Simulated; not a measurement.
Single-point calculation, with input and output: CH₃FMgSi

- system: CH₃FMgSi
- method: RHF-CCSD(T), frozen core/def2-TZVPP

The geometry comes from this level: PBE0-D4/def2-TZVP.

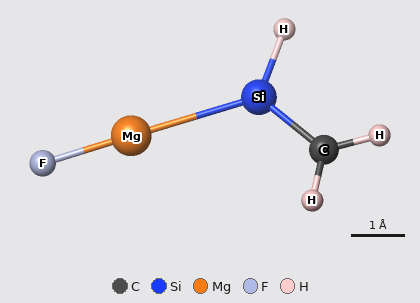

Fig. 1: The structure as given in the input (ball-and-stick view, seen at a tilt). Sticks mark near contacts.

**The input**
```yaml
crystal:
  periodic: [false, false, false]
  atoms:
    - {symbol: C, position_ang: [-0.609242, 1.387665, -0.282358]}
    - {symbol: Si, position_ang: [0.553671, 0.291954, 0.352621]}
    - {symbol: Mg, position_ang: [0.291535, -2.198630, 0.037948]}
    - {symbol: F, position_ang: [0.094960, -3.925910, -0.187167]}
    - {symbol: H, position_ang: [-0.537767, 2.465257, -0.169472]}
    - {symbol: H, position_ang: [-1.480617, 1.048714, -0.833186]}
    - {symbol: H, position_ang: [1.687463, 0.930951, 1.081614]}
basis:
  gaussian: {orbitals: def2-TZVPP}
correlation: {method: ccsd_t}
```

Run on 2 threads of Arm Neoverse V1, 95 GiB of memory available, shared host.

Launched with:
```bash
dft run in.yaml --threads 2 --pin off --events-out ev --progress --plain --max-ram 4352MiB
```

**Output**
```
Functional definition: HF
  name "HF"
  cite "Fock, Z. Phys. 61, 126 (1930) doi:10.1007/BF01340294"
  parent pbe
  exchange = exact_x
  correlation = 0
1147 factors; integrals over basis functions are off by at most 1.1e-3 eV
mean field evaluation 1: about -17074.2889 eV, gradient 4.8e1 eV
mean field evaluation 2: about -17074.3999 eV, gradient 4.8e1 eV
mean field evaluation 4: about -17079.8879 eV, gradient 3.1e0 eV
mean field evaluation 8: about -17079.9791 eV, gradient 3.7e-1 eV
mean field evaluation 16: about -17079.9807 eV, gradient 1.5e-6 eV
mean field -17079.98073956 eV, -627.6777149522 hartree, gradient 1.5e-6 eV, S^2 0.000000; 0 other end points of the search recorded, 0 dependent functions left out; unrestricted orbitals would lower it
8 core orbitals not correlated: weight in the atoms' cores, before any rotation towards them, 1.000 or more for the frozen orbitals, at most 0.000 for the correlated occupied ones
reference -17079.98073956 eV, -627.6777149522 hartree; 14, 14 occupied and 156, 156 virtual orbitals, 1147 factors
second order -20.06894732 eV of doubles, -0.00000000 eV of singles
cycle   1  -20.35174726 eV  change   -2.8e-1 eV  update   1.0e-1
cycle   2  -20.78686046 eV  change   -4.4e-1 eV  update   3.6e-2
cycle   3  -20.91207232 eV  change   -1.3e-1 eV  update   2.0e-2
cycle   4  -20.90362230 eV  change    8.5e-3 eV  update   5.5e-3
cycle   5  -20.90039018 eV  change    3.2e-3 eV  update   2.4e-3
cycle   6  -20.90157337 eV  change   -1.2e-3 eV  update   7.4e-4
cycle   7  -20.90170630 eV  change   -1.3e-4 eV  update   3.2e-4
cycle   8  -20.90159677 eV  change    1.1e-4 eV  update   1.4e-4
cycle   9  -20.90161564 eV  change   -1.9e-5 eV  update   6.5e-5
cycle  10  -20.90165780 eV  change   -4.2e-5 eV  update   2.5e-5
cycle  11  -20.90162817 eV  change    3.0e-5 eV  update   1.1e-5
```

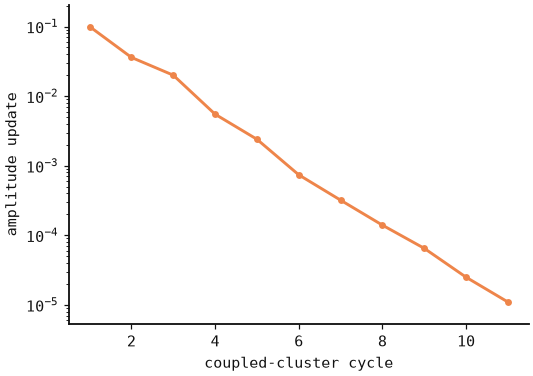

Fig. 2: Convergence of the coupled-cluster equations: amplitude update against the coupled-cluster cycle. The residual falls at every step.

```
perturbative correction -0.69385213 eV, -0.0254985954 hartree
Total energy: -17101.57621986 eV, -628.4713342153 hartree
```

**Results in brief**

| quantity | value |
| --- | --- |
| outcome | converged |
| total energy | −17101.5762 eV |
| mean-field energy | −17079.9807 eV |
| CCSD correlation | −20.9016 eV |
| (T) correction | −0.6939 eV |
| T1 diagnostic | 0.013 |
| SCF solution under orbital rotations | stable within restricted orbitals |
| wall time | 75 s (CPU time 2.5 min) |
| peak memory | 1.8 GiB |
